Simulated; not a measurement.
# BP: a line through a two-coordinate scan, part 2 of 2

One line of a two-coordinate grid on BP (F-43m, No. 216; 2 atoms in the cell): volume per atom is varied, at c/a of the conventional cell = 0.942.

DFT PBEsol, scalar-relativistic, plane waves, PAW. Earlier steps stand in the parts before.

### Step 8. Point (11.312 Å³, 0.942)

File input.yaml:

```yaml
crystal:
  lattice:
    - [0.0, 2.1563868845, 2.2903737488]
    - [2.2903737488, 0.0, 2.2903737488]
    - [2.2903737488, 2.1563868845, 0.0]
  atoms:
    - { symbol: B, position: [0.0, 0.0, 0.0] }
    - { symbol: P, position: [0.75, 0.75, 0.75] }
basis:
  ecutwfc: 520.0
kpoints:
  mp_grid: { grid: [12, 12, 12] }
hamiltonian:
  xc: pbesol
scf:
  occupations: { method: gaussian, width: 0.05 }
output:
  forces: true
  stress: true
  eigenvalues: true
```

Launch:

```sh
> dft run input.yaml --threads 1 --pin off --max-ram 2048MiB --backend cpu --events-out ev --progress --plain --runs-dir out
```

Log (excerpt; [...] marks lines left out):

```text
Warning: RAYON_NUM_THREADS=1 ignored (pool sized by the plan → 1); use --threads N
[...]
Pseudopotentials: kind: paw
Pseudopotential: B, paw, valence charge 3, recommended cutoff 420 eV (normal), B.paw
Pseudopotential: P, paw, valence charge 5, recommended cutoff 420 eV (normal), P.paw
Functional definition: PBEsol
[...]
Crystal: 2 atoms, lattice volume = 22.624 Å³
Basis set: ecut = 520 eV, 605 PW (Γ), exchange–correlation on 48×50×48 points (8 copies of the dense FFT grid, shifted against one another)
Bands: 8, of which v1, the nominal top of the filled ones, is band 4 counted from 1 (3 counted from 0)
Symmetry: 8 space group operations
Space group: I-4m2 (ITA 119), of the structure as read, at distance tolerance 2.8e-5 Å
k-points: 163 of 1728 (time reversal used)
[...]
SCF iter   1: F=—  HF=-893.544071 eV  |F-HF|=—  |Δ(HF+E_count)|=         —  Δρ=4.56e-3  dr2=5.51e-3  ethr=1.77e-3  ⟨swp⟩=6.2  Hψ=12129  notcnv=0
[...]
SCF iter   6: F=-893.542660 eV  HF=-893.542660 eV  |F-HF|=1.75e-8  |Δ(HF+E_count)|=   7.96e-8  Δρ=9.48e-6  dr2=2.42e-8  ethr=1.25e-9  ⟨swp⟩=5.2  Hψ=6599  notcnv=0
[...]
SCF converged after 6 iterations
Free energy (F): -893.542660 eV
[...]
E sigma→0 (E₀):  -893.542659 eV
Entropy (-TS):   -0.000001 eV (-0.001 meV/atom)
Fermi energy:    10.137346 eV
[...]
--- Forces (eV/Å), atoms counted from 1 ---
  atom   1  B     -0.00000000     0.00000000     0.00000000
  atom   2  P      0.00000000     0.00000000    -0.00000000
[...]
--- Stress (GPa, compression-positive) ---
       -1.474161       0.000000       0.000000
        0.000000      13.378814       0.000000
        0.000000       0.000000      -1.474161
  P = ⅓ Tr σ = 3.4768 GPa (34.768 kbar)
--- Band table (eV; the first three rows and the last of 163) ---
  k-point 0: bands = ["-6.1041", "9.4889", "9.4889", "10.0469", "12.8816", "13.2192", "13.2192", "17.4598"]
[...]
```

Wall time 3.1 s (1 thread of Arm Neoverse V2, shared host); peak memory 0.33 GiB.

Energy on the map's scale: 24 meV/atom.

### Step 9. Grid point (11.543 Å³, 0.942)

Changes to input.yaml since step 8:

```diff
@@ -2,5 +2,5 @@
   lattice:
-    - [0.0, 2.1563868845, 2.2903737488]
-    - [2.2903737488, 0.0, 2.2903737488]
-    - [2.2903737488, 2.1563868845, 0.0]
+    - [0.0, 2.1709560888, 2.305848209]
+    - [2.305848209, 0.0, 2.305848209]
+    - [2.305848209, 2.1709560888, 0.0]
   atoms:
```

Launch:

```sh
> dft run input.yaml --threads 1 --pin off --max-ram 2048MiB --backend cpu --events-out ev --progress --plain --runs-dir out
```

Log (excerpt; [...] marks lines left out):

```text
Warning: RAYON_NUM_THREADS=1 ignored (pool sized by the plan → 1); use --threads N
[...]
Pseudopotentials: kind: paw
Pseudopotential: B, paw, valence charge 3, recommended cutoff 420 eV (normal), B.paw
Pseudopotential: P, paw, valence charge 5, recommended cutoff 420 eV (normal), P.paw
Functional definition: PBEsol
[...]
Crystal: 2 atoms, lattice volume = 23.086 Å³
Basis set: ecut = 520 eV, 621 PW (Γ), exchange–correlation on 48×50×48 points (8 copies of the dense FFT grid, shifted against one another)
Bands: 8, of which v1, the nominal top of the filled ones, is band 4 counted from 1 (3 counted from 0)
Symmetry: 8 space group operations
Space group: I-4m2 (ITA 119), of the structure as read, at distance tolerance 2.8e-5 Å
k-points: 163 of 1728 (time reversal used)
[...]
SCF iter   1: F=—  HF=-893.548914 eV  |F-HF|=—  |Δ(HF+E_count)|=         —  Δρ=4.48e-3  dr2=5.56e-3  ethr=1.77e-3  ⟨swp⟩=6.1  Hψ=12115  notcnv=0
[...]
SCF iter   6: F=-893.547491 eV  HF=-893.547491 eV  |F-HF|=2.42e-8  |Δ(HF+E_count)|=   9.63e-8  Δρ=1.09e-5  dr2=3.32e-8  ethr=1.25e-9  ⟨swp⟩=5.3  Hψ=6692  notcnv=0
[...]
SCF converged after 6 iterations
Free energy (F): -893.547491 eV
[...]
E sigma→0 (E₀):  -893.547491 eV
Entropy (-TS):   -0.000000 eV (-0.000 meV/atom)
Fermi energy:    9.872593 eV
[...]
--- Forces (eV/Å), atoms counted from 1 ---
  atom   1  B      0.00000000     0.00000000     0.00000000
  atom   2  P      0.00000000    -0.00000000    -0.00000000
[...]
--- Stress (GPa, compression-positive) ---
       -4.951199       0.000000      -0.000000
        0.000000       9.694034       0.000000
       -0.000000      -0.000000      -4.951199
  P = ⅓ Tr σ = -0.0695 GPa (-0.695 kbar)
--- Band table (eV; the first three rows and the last of 163) ---
  k-point 0: bands = ["-6.2015", "9.2106", "9.2106", "9.7635", "12.5684", "12.9077", "12.9077", "16.8693"]
[...]
```

It took 3.1 s on 1 thread of Arm Neoverse V2, shared host; peak memory 0.33 GiB.

That is 22 meV/atom from the zero.

### Step 10. The run at (11.774 Å³, 0.942)

Changes to input.yaml since step 9:

```diff
@@ -2,5 +2,5 @@
   lattice:
-    - [0.0, 2.1709560888, 2.305848209]
-    - [2.305848209, 0.0, 2.305848209]
-    - [2.305848209, 2.1709560888, 0.0]
+    - [0.0, 2.1853528063, 2.321139465]
+    - [2.321139465, 0.0, 2.321139465]
+    - [2.321139465, 2.1853528063, 0.0]
   atoms:
```

Launch:

```sh
> dft run input.yaml --threads 1 --pin off --max-ram 2048MiB --backend cpu --events-out ev --progress --plain --runs-dir out
```

Log (excerpt; [...] marks lines left out):

```text
[...]
SCF converged after 6 iterations
Free energy (F): -893.542564 eV
[...]
E sigma→0 (E₀):  -893.542564 eV
Entropy (-TS):   -0.000000 eV (-0.000 meV/atom)
Fermi energy:    9.616299 eV
[...]
--- Forces (eV/Å), atoms counted from 1 ---
  atom   1  B     -0.00000000    -0.00000000     0.00000000
  atom   2  P      0.00000000    -0.00000000    -0.00000000
[...]
--- Stress (GPa, compression-positive) ---
       -8.107162      -0.000000      -0.000000
       -0.000000       6.325034      -0.000000
        0.000000      -0.000000      -8.107162
  P = ⅓ Tr σ = -3.2964 GPa (-32.964 kbar)
--- Band table (eV; the first three rows and the last of 163) ---
  k-point 0: bands = ["-6.2953", "8.9413", "8.9413", "9.4889", "12.2667", "12.6073", "12.6073", "16.2975"]
[...]
```

It took 3.3 s on 1 thread of Arm Neoverse V2, shared host; peak memory 0.33 GiB.

Energy on the map's scale: 24 meV/atom.

### Step 11. Grid point (12.005 Å³, 0.942)

Changes to input.yaml since step 10:

```diff
@@ -2,5 +2,5 @@
   lattice:
-    - [0.0, 2.1853528063, 2.321139465]
-    - [2.321139465, 0.0, 2.321139465]
-    - [2.321139465, 2.1853528063, 0.0]
+    - [0.0, 2.1995521892, 2.3362211251]
+    - [2.3362211251, 0.0, 2.3362211251]
+    - [2.3362211251, 2.1995521892, 0.0]
   atoms:
```

Launch:

```sh
> dft run input.yaml --threads 1 --pin off --max-ram 2048MiB --backend cpu --events-out ev --progress --plain --runs-dir out
```

Log (excerpt; [...] marks lines left out):

```text
[...]
SCF converged after 6 iterations
Free energy (F): -893.528771 eV
[...]
E sigma→0 (E₀):  -893.528771 eV
Fermi energy:    9.368643 eV
[...]
--- Forces (eV/Å), atoms counted from 1 ---
  atom   1  B     -0.00000000    -0.00000000     0.00000000
  atom   2  P      0.00000000    -0.00000000    -0.00000000
[...]
--- Stress (GPa, compression-positive) ---
      -10.963918      -0.000000       0.000000
        0.000000       3.251916      -0.000000
        0.000000      -0.000000     -10.963918
  P = ⅓ Tr σ = -6.2253 GPa (-62.253 kbar)
--- Band table (eV; the first three rows and the last of 163) ---
  k-point 0: bands = ["-6.3855", "8.6813", "8.6813", "9.2236", "11.9765", "12.3181", "12.3181", "15.7448"]
[...]
```

It took 3.3 s on 1 thread of Arm Neoverse V2, shared host; peak memory 0.33 GiB.

Energy on the map's scale: 31 meV/atom.

### Step 12. Grid point (12.235 Å³, 0.942)

Changes to input.yaml since step 11:

```diff
@@ -2,5 +2,5 @@
   lattice:
-    - [0.0, 2.1995521892, 2.3362211251]
-    - [2.3362211251, 0.0, 2.3362211251]
-    - [2.3362211251, 2.1995521892, 0.0]
+    - [0.0, 2.2135102674, 2.3510464869]
+    - [2.3510464869, 0.0, 2.3510464869]
+    - [2.3510464869, 2.2135102674, 0.0]
   atoms:
```

Launch:

```sh
> dft run input.yaml --threads 1 --pin off --max-ram 2048MiB --backend cpu --events-out ev --progress --plain --runs-dir out
```

Log (excerpt; [...] marks lines left out):

```text
[...]
SCF converged after 6 iterations
Free energy (F): -893.507032 eV
[...]
E sigma→0 (E₀):  -893.507032 eV
Fermi energy:    9.130081 eV
[...]
--- Forces (eV/Å), atoms counted from 1 ---
  atom   1  B     -0.00000000     0.00000000     0.00000000
  atom   2  P      0.00000000     0.00000000     0.00000000
[...]
--- Stress (GPa, compression-positive) ---
      -13.540993       0.000000      -0.000000
        0.000000       0.457212       0.000000
       -0.000000       0.000000     -13.540993
  P = ⅓ Tr σ = -8.8749 GPa (-88.749 kbar)
--- Band table (eV; the first three rows and the last of 163) ---
  k-point 0: bands = ["-6.4721", "8.4309", "8.4309", "8.9678", "11.6981", "12.0404", "12.0404", "15.2126"]
[...]
```

It took 3.9 s on 1 thread of Arm Neoverse V2, shared host; peak memory 0.34 GiB.

Energy on the map's scale: 42 meV/atom.

### Step 13. The run at (12.466 Å³, 0.942)

Changes to input.yaml since step 12:

```diff
@@ -2,5 +2,5 @@
   lattice:
-    - [0.0, 2.2135102674, 2.3510464869]
-    - [2.3510464869, 0.0, 2.3510464869]
-    - [2.3510464869, 2.2135102674, 0.0]
+    - [0.0, 2.2273540557, 2.3657504574]
+    - [2.3657504574, 0.0, 2.3657504574]
+    - [2.3657504574, 2.2273540557, 0.0]
   atoms:
```

Launch:

```sh
> dft run input.yaml --threads 1 --pin off --max-ram 2048MiB --backend cpu --events-out ev --progress --plain --runs-dir out
```

Log (excerpt; [...] marks lines left out):

```text
[...]
SCF converged after 6 iterations
Free energy (F): -893.477897 eV
[...]
E sigma→0 (E₀):  -893.477897 eV
Fermi energy:    8.898073 eV
[...]
--- Forces (eV/Å), atoms counted from 1 ---
  atom   1  B      0.00000000     0.00000000    -0.00000000
  atom   2  P      0.00000000    -0.00000000    -0.00000000
[...]
--- Stress (GPa, compression-positive) ---
      -15.885602       0.000000      -0.000000
        0.000000      -2.107151      -0.000000
       -0.000000      -0.000000     -15.885602
  P = ⅓ Tr σ = -11.2928 GPa (-112.928 kbar)
--- Band table (eV; the first three rows and the last of 163) ---
  k-point 0: bands = ["-6.5559", "8.1876", "8.1876", "8.7190", "11.4284", "11.7712", "11.7712", "14.6952"]
[...]
```

Wall time 3.4 s (1 thread of Arm Neoverse V2, shared host); peak memory 0.34 GiB.

On the map this point reads 57 meV/atom.

### Step 14. What came out

This closing draws on all 2 parts.

| volume per atom (Å³) | step | energy (meV/atom) | slope (meV/atom per Å³) | pressure (GPa) | band gap on the k-mesh (eV) |
| --- | --- | --- | --- | --- | --- |
| 10.619 | 3 | 66 | −102 | 16.4 | 0.08 |
| 10.850 | 4 | 46 | −73 | 11.7 | 0.11 |
| 11.081 | 6 | 32 | −46 | 7.4 | 0.15 |
| 11.312 | 8 | 24 | −22 | 3.5 | 0.19 |
| 11.543 | 9 | 22 | 0 | −0.1 | 0.23 |
| 11.774 | 10 | 24 | 21 | −3.3 | 0.26 |
| 12.005 | 11 | 31 | 39 | −6.2 | 0.30 |
| 12.235 | 12 | 42 | 55 | −8.9 | 0.33 |
| 12.466 | 13 | 57 | 70 | −11.3 | 0.36 |

Energies count from the relaxed crystal. Slopes come from the forces (and the stress, where the cell changes), not from differences of energies.

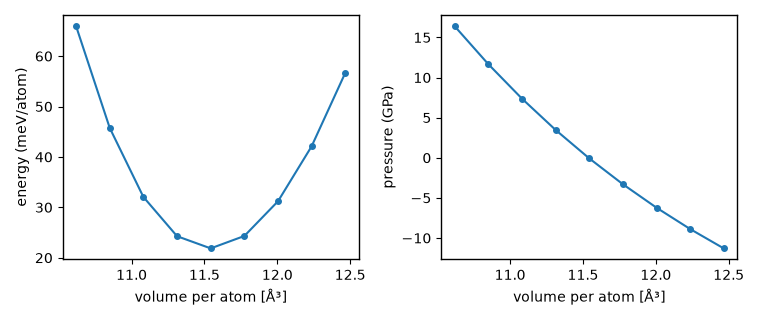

Energy and pressure along the line.

```csv
run,outcome
"step 5, run with ecutrho_ratio 6, preconditioner local_kerker (against step 4)",0.0 meV/atom
"step 7, run with dr2_threshold 1.0e-11 (against step 6)",0.0 meV/atom
```

In words: Along the line the energy is lowest at 11.543 Å³, 22 meV/atom from the zero. Energies and slopes round the minimum, fitted together, put the minimum at 11.5384 Å³, with a curvature of about 92 meV/atom per (Å³)². V·d²E/dV² there is about 170 GPa, a bulk modulus under this line's constraint. The highest point computed, at 10.619 Å³, lies 44 meV/atom above the lowest. This is one cut through a surface in two coordinates; the map's lowest point lies off it. The gap on the mesh closes on part of the grid.

These are semilocal Kohn-Sham gaps, which aren't the measured quantity. Such gaps usually fall short of the measured ones.
